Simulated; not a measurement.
**CH₄AlBrO₂: single points with varied inputs**

How do the results and run time of CH₄AlBrO₂ respond when the settings are drawn wide?

Method: the settings change from run to run; program: unnamed code, Gaussian basis.

## 1. The geometry

An earlier PBE0-D4 in a triple-zeta def2 set relaxation fixed the geometry.

9 atoms, charge 0, spin multiplicity 1.

Atoms are counted from 1 here; the program's logs count them from 0.

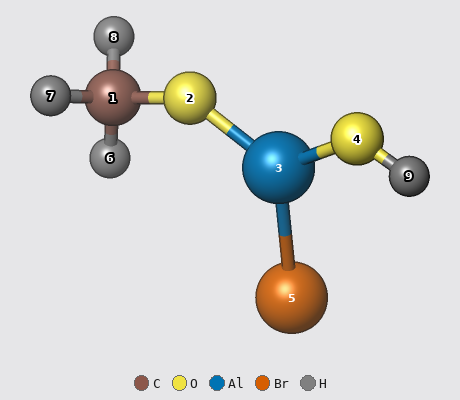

The geometry (carbon brown, oxygen yellow, aluminium blue, bromine orange, hydrogen grey); atoms are numbered from 1 in the order of the file.

## 2. CAM-B3LYP/STO-3G

This run has D4 dispersion.

in.yaml

```yaml
crystal:
  periodic: [false, false, false]
  atoms:
    - {symbol: C, position_ang: [0.244677, -1.485017, -0.832799]}
    - {symbol: O, position_ang: [-0.015336, -0.679119, 0.281108]}
    - {symbol: Al, position_ang: [-0.149637, 0.957170, 0.570025]}
    - {symbol: O, position_ang: [-0.484852, 1.481138, 2.131583]}
    - {symbol: Br, position_ang: [0.117971, 2.424569, -1.116447]}
    - {symbol: H, position_ang: [0.401754, -0.898759, -1.745507]}
    - {symbol: H, position_ang: [1.140223, -2.087723, -0.653680]}
    - {symbol: H, position_ang: [-0.594986, -2.165861, -1.002514]}
    - {symbol: H, position_ang: [-0.571314, 2.407300, 2.351134]}
basis:
  gaussian: {orbitals: STO-3G}
hamiltonian: {xc: {name: CAM-B3LYP}, dispersion: d4}
```

Started as:

```
> dft run in.yaml --threads 4 --pin off --events-out ev --progress --plain --max-ram 10444MiB
```

Output:

```text
Functional definition: CAM-B3LYP
  name "CAM-B3LYP"
  cite "Yanai, Tew & Handy, Chem. Phys. Lett. 393, 51 (2004) doi:10.1016/j.cplett.2004.06.011"
  cite "Iikura, Tsuneda, Yanai & Hirao, J. Chem. Phys. 115, 3540 (2001) doi:10.1063/1.1383587"
  cite "Becke, Phys. Rev. A 38, 3098 (1988) doi:10.1103/PhysRevA.38.3098"
  cite "Lee, Yang & Parr, Phys. Rev. B 37, 785 (1988) doi:10.1103/PhysRevB.37.785"
  cite "Vosko, Wilk & Nusair, Can. J. Phys. 58, 1200 (1980) doi:10.1139/p80-159"
  parameter alpha = 0.19
  parameter beta = 0.46
  parameter omega = 0.33/bohr
  parameter ac = 0.81
  # Exact exchange under (alpha + beta erf(omega r))/r, Becke's under what is left of 1/r.
  exchange = (1 - alpha - beta)*b88_x + beta*b88_x_sr(omega) + alpha*exact_x + beta*exact_x_lr(omega)
  correlation = (1 - ac)*vwn5_c + ac*lyp_c
546 factors; integrals over basis functions are off by at most 3.8e-5 eV
193 factors; integrals over basis functions are off by at most 1.7e-6 eV
mean field evaluation 1: about -80922.4136 eV, gradient 3.3e1 eV
mean field evaluation 2: about -80923.4949 eV, gradient 3.2e1 eV
mean field evaluation 4: about -80926.3486 eV, gradient 4.4e-1 eV
mean field evaluation 8: about -80926.3126 eV, gradient 2.2e-2 eV
mean field -80926.31259481 eV, -2973.9871340343 hartree, gradient 7.5e-6 eV, S^2 0.000000; 0 other end points of the search recorded, 0 dependent functions left out
reference -80926.31269158 eV, -2973.9871375905 hartree; 37, 37 occupied and 9, 9 virtual orbitals, 546 factors
Total energy: -80926.47698326 eV, -2973.9931751987 hartree
```

It took 0.5 s on 4 threads of Intel Xeon at 2.60GHz, shared host.

## 3. B97/def2-SVPD

Set apart from the defaults: charge -1, multiplicity 2, atoms shaken by 0.15 Å, a grid of angular degree 23, a point charge of 2.00 e beside it.

in.yaml

```yaml
crystal:
  periodic: [false, false, false]
  atoms:
    - {symbol: C, position_ang: [0.257404, -1.225927, -0.556892]}
    - {symbol: O, position_ang: [0.125218, -0.549224, 0.233100]}
    - {symbol: Al, position_ang: [0.041975, 1.362837, 0.488386]}
    - {symbol: O, position_ang: [-0.538704, 1.472883, 2.182957]}
    - {symbol: Br, position_ang: [0.099953, 2.365981, -1.154055]}
    - {symbol: H, position_ang: [0.224085, -0.534307, -1.903125]}
    - {symbol: H, position_ang: [1.146219, -1.786935, -0.770963]}
    - {symbol: H, position_ang: [-0.716199, -2.287695, -1.186514]}
    - {symbol: H, position_ang: [-0.744585, 2.578715, 2.439112]}
basis:
  gaussian: {orbitals: def2-SVPD, final_grid: {core_spheres: 8, valence_spheres: 7, degree: 23}, point_charges: [{charge: 2.00, position_ang: [3.989, -0.514, 0.867]}]}
total_charge: -1
magnetization: {spin_polarized: true, initial_magnetization: 1}
hamiltonian: {xc: {name: B97}}
```

The command is unchanged.

Output, shortened:

```text
Functional definition: B97
  name "B97"
  cite "Becke, J. Chem. Phys. 107, 8554 (1997) doi:10.1063/1.475007"
[...]
      + integral(e_c_pw_opposite_spin*poly(b97_u_opposite, cos0, cos1, cos2))
1507 factors; their error is unknown
[...]
mean field -81826.21826905 eV, -3007.0580575849 hartree, gradient 9.8e-6 eV, S^2 0.751436; 4 other end points of the search recorded, 0 dependent functions left out
reference -81826.21831517 eV, -3007.0580592797 hartree; 38, 37 occupied and 125, 126 virtual orbitals, 1507 factors
Total energy: -81826.21831517 eV, -3007.0580592797 hartree
```

Run time: 11 s. Hardware: 4 threads of Intel Xeon at 2.60GHz, shared host; peak memory 0.76 GiB.

⟨S²⟩ 0.751.

## 4. r2SCAN/def2-TZVP

Set apart from the defaults: a point charge of 0.50 e beside it.

in.yaml

```yaml
crystal:
  periodic: [false, false, false]
  atoms:
    - {symbol: C, position_ang: [0.244677, -1.485017, -0.832799]}
    - {symbol: O, position_ang: [-0.015336, -0.679119, 0.281108]}
    - {symbol: Al, position_ang: [-0.149637, 0.957170, 0.570025]}
    - {symbol: O, position_ang: [-0.484852, 1.481138, 2.131583]}
    - {symbol: Br, position_ang: [0.117971, 2.424569, -1.116447]}
    - {symbol: H, position_ang: [0.401754, -0.898759, -1.745507]}
    - {symbol: H, position_ang: [1.140223, -2.087723, -0.653680]}
    - {symbol: H, position_ang: [-0.594986, -2.165861, -1.002514]}
    - {symbol: H, position_ang: [-0.571314, 2.407300, 2.351134]}
basis:
  gaussian: {orbitals: def2-TZVP, point_charges: [{charge: 0.50, position_ang: [4.915, -0.096, -0.401]}]}
hamiltonian: {xc: {name: r2SCAN}}
output: {forces: true}
```

Same command.

Output, shortened:

```text
Functional definition: r2SCAN
  name "r2SCAN"
  cite "Furness, Kaplan, Ning, Perdew & Sun, J. Phys. Chem. Lett. 11, 8208 (2020) doi:10.1021/acs.jpclett.0c02405"
  cite "Furness, Kaplan, Ning, Perdew & Sun, J. Phys. Chem. Lett. 11, 9248 (2020) doi:10.1021/acs.jpclett.0c03077"
  parent r2scan
[...]
1293 factors; their error is unknown
[...]
mean field -81842.95514416 eV, -3007.6731264003 hartree, gradient 1.4e-5 eV, S^2 0.000000; 0 other end points of the search recorded, 0 dependent functions left out
[...]
reference -81842.95515704 eV, -3007.6731268736 hartree; 37, 37 occupied and 165, 165 virtual orbitals, 1293 factors
Total energy: -81842.95515704 eV, -3007.6731268736 hartree
Atom 0 at     0.244677    -1.485017    -0.832799 Å, force    -0.012256    -0.146526    -0.228965 eV/Å
Atom 1 at    -0.015336    -0.679119     0.281108 Å, force     0.087846     0.062643     0.225199 eV/Å
Atom 2 at    -0.149637     0.957170     0.570025 Å, force    -0.253846     0.167187     0.046725 eV/Å
Atom 3 at    -0.484852     1.481138     2.131583 Å, force     0.097389    -0.170638    -0.048339 eV/Å
Atom 4 at     0.117971     2.424569    -1.116447 Å, force     0.085749    -0.012741    -0.029279 eV/Å
Atom 5 at     0.401754    -0.898759    -1.745507 Å, force    -0.017714     0.021891    -0.039459 eV/Å
Atom 6 at     1.140223    -2.087723    -0.653680 Å, force     0.021414    -0.068779     0.017313 eV/Å
Atom 7 at    -0.594986    -2.165861    -1.002514 Å, force     0.028553    -0.002300     0.000175 eV/Å
Atom 8 at    -0.571314     2.407300     2.351134 Å, force    -0.041098     0.147092     0.062609 eV/Å
Dipole moment:    -0.111302     0.060548    -0.054357 e Å
```

Run time: 2.8 s. Hardware: 4 threads of Intel Xeon at 2.60GHz, shared host; peak memory 0.3 GiB.

Largest force 0.308 eV/Å, dipole 0.66 D.

## 5. wB97/def2-mTZVP

in.yaml: that of step 4 with these lines changed.

```diff
@@ -13,4 +13,3 @@
 basis:
-  gaussian: {orbitals: def2-TZVP, point_charges: [{charge: 0.50, position_ang: [4.915, -0.096, -0.401]}]}
-hamiltonian: {xc: {name: r2SCAN}}
-output: {forces: true}
+  gaussian: {orbitals: def2-mTZVP}
+hamiltonian: {xc: {name: wB97}}
```

Same command.

Output, shortened:

```text
Functional definition: wB97
  name "wB97"
  cite "Chai & Head-Gordon, J. Chem. Phys. 128, 084106 (2008) doi:10.1063/1.2834918"
  cite "Becke, J. Chem. Phys. 107, 8554 (1997) doi:10.1063/1.475007"
[...]
  # The coefficients of nought are those of the uniform gas.
[...]
      + integral(e_c_pw_opposite_spin*poly(b97_u_opposite, 1, cos1, cos2, cos3, cos4))
1261 factors; their error is unknown
450 factors; integrals over basis functions are off by at most 1.7e-5 eV
[...]
mean field -81849.04037798 eV, -3007.8967546184 hartree, gradient 1.6e-5 eV, S^2 0.000000; 0 other end points of the search recorded, 0 dependent functions left out
reference -81849.04036644 eV, -3007.8967541943 hartree; 37, 37 occupied and 100, 100 virtual orbitals, 1261 factors
Total energy: -81849.04036644 eV, -3007.8967541943 hartree
```

It took 2.6 s on 4 threads of Intel Xeon at 2.60GHz, shared host; peak memory 0.32 GiB.

## 6. BLYP/pcseg-2

Options: atoms shaken by 0.03 Å, a grid of angular degree 47, D3(BJ) dispersion, high accuracy.

in.yaml

```yaml
crystal:
  periodic: [false, false, false]
  atoms:
    - {symbol: C, position_ang: [0.273629, -1.489940, -0.860521]}
    - {symbol: O, position_ang: [-0.014939, -0.668724, 0.288068]}
    - {symbol: Al, position_ang: [-0.119525, 0.908493, 0.548765]}
    - {symbol: O, position_ang: [-0.439446, 1.469269, 2.110150]}
    - {symbol: Br, position_ang: [0.060651, 2.463364, -1.089773]}
    - {symbol: H, position_ang: [0.437737, -0.913165, -1.787370]}
    - {symbol: H, position_ang: [1.137149, -2.092244, -0.684385]}
    - {symbol: H, position_ang: [-0.633572, -2.141350, -0.994480]}
    - {symbol: H, position_ang: [-0.568068, 2.363872, 2.340963]}
basis:
  gaussian: {orbitals: pcseg-2, final_grid: {core_spheres: 20, valence_spheres: 16, degree: 47}}
hamiltonian: {xc: {name: BLYP}, dispersion: d3bj}
accuracy: high
```

The command is unchanged.

Output:

```text
Functional definition: BLYP
  name "BLYP"
  cite "Becke, Phys. Rev. A 38, 3098 (1988) doi:10.1103/PhysRevA.38.3098"
  cite "Lee, Yang & Parr, Phys. Rev. B 37, 785 (1988) doi:10.1103/PhysRevB.37.785"
  parameter beta = 0.0042
  parameter a = 0.04918
  parameter b = 0.132
  parameter c = 0.2533
  parameter d = 0.349
  exchange = b88_x(beta = beta)
  correlation = lyp_c(a = a, b = b, c = c, d = d)
3932 factors; integrals over basis functions are off by at most 7.5e-8 eV
mean field evaluation 1: about -81829.7725 eV, gradient 1.0e2 eV
mean field evaluation 2: about -81718.3536 eV, gradient 2.3e2 eV
mean field evaluation 4: about -81846.6944 eV, gradient 2.4e1 eV
mean field evaluation 8: about -81847.8513 eV, gradient 8.4e-1 eV
mean field evaluation 16: about -81847.8439 eV, gradient 2.7e-4 eV
mean field -81847.84393483 eV, -3007.8527861439 hartree, gradient 6.3e-8 eV, S^2 0.000000; 0 other end points of the search recorded, 0 dependent functions left out
reference -81847.84399597 eV, -3007.8527883908 hartree; 37, 37 occupied and 186, 186 virtual orbitals, 3932 factors
Total energy: -81848.22757858 eV, -3007.8668847915 hartree
```

Wall time 7 s (4 threads of Intel Xeon at 2.60GHz, shared host); peak memory 1.1 GiB.

## 7. PBEsol/cc-pVTZ-DK

Set apart from the defaults: unrestricted orbitals, finite nuclei, D3(BJ) dispersion, high accuracy.

in.yaml

```yaml
crystal:
  periodic: [false, false, false]
  atoms:
    - {symbol: C, position_ang: [0.244677, -1.485017, -0.832799]}
    - {symbol: O, position_ang: [-0.015336, -0.679119, 0.281108]}
    - {symbol: Al, position_ang: [-0.149637, 0.957170, 0.570025]}
    - {symbol: O, position_ang: [-0.484852, 1.481138, 2.131583]}
    - {symbol: Br, position_ang: [0.117971, 2.424569, -1.116447]}
    - {symbol: H, position_ang: [0.401754, -0.898759, -1.745507]}
    - {symbol: H, position_ang: [1.140223, -2.087723, -0.653680]}
    - {symbol: H, position_ang: [-0.594986, -2.165861, -1.002514]}
    - {symbol: H, position_ang: [-0.571314, 2.407300, 2.351134]}
basis:
  gaussian: {orbitals: cc-pVTZ-DK, nuclear_model: gaussian}
magnetization: {spin_polarized: true, initial_magnetization: 0}
hamiltonian: {xc: {name: PBEsol}, dispersion: d3bj}
accuracy: high
```

Launched as before.

Output:

```text
Functional definition: PBEsol
  name "PBEsol"
  cite "Perdew et al., Phys. Rev. Lett. 100, 136406 (2008) doi:10.1103/PhysRevLett.100.136406"
  cite "Perdew, Burke & Ernzerhof, Phys. Rev. Lett. 77, 3865 (1996) doi:10.1103/PhysRevLett.77.3865"
  parent pbesol
  exchange = pbesol_x
  correlation = pbesol_c
3839 factors; integrals over basis functions are off by at most 2.0e-8 eV
mean field evaluation 1: about -82622.3161 eV, gradient 6.4e1 eV
mean field evaluation 2: about -82532.3810 eV, gradient 1.5e2 eV
mean field evaluation 4: about -82635.9925 eV, gradient 1.4e1 eV
mean field evaluation 8: about -82636.7086 eV, gradient 5.6e-1 eV
mean field evaluation 16: about -82636.7040 eV, gradient 1.2e-4 eV
mean field -82636.70398938 eV, -3036.8428584398 hartree, gradient 2.8e-8 eV, S^2 0.000000; 0 other end points of the search recorded, 0 dependent functions left out
reference -82636.70399344 eV, -3036.8428585890 hartree; 37, 37 occupied and 186, 186 virtual orbitals, 3839 factors
Total energy: -82636.78276175 eV, -3036.8457532712 hartree
Relativity: scalar
```

It took 11 s on 4 threads of Intel Xeon at 2.60GHz, shared host; peak memory 1.3 GiB.

⟨S²⟩ 0.000.

(Continued in part 2 of 2.)
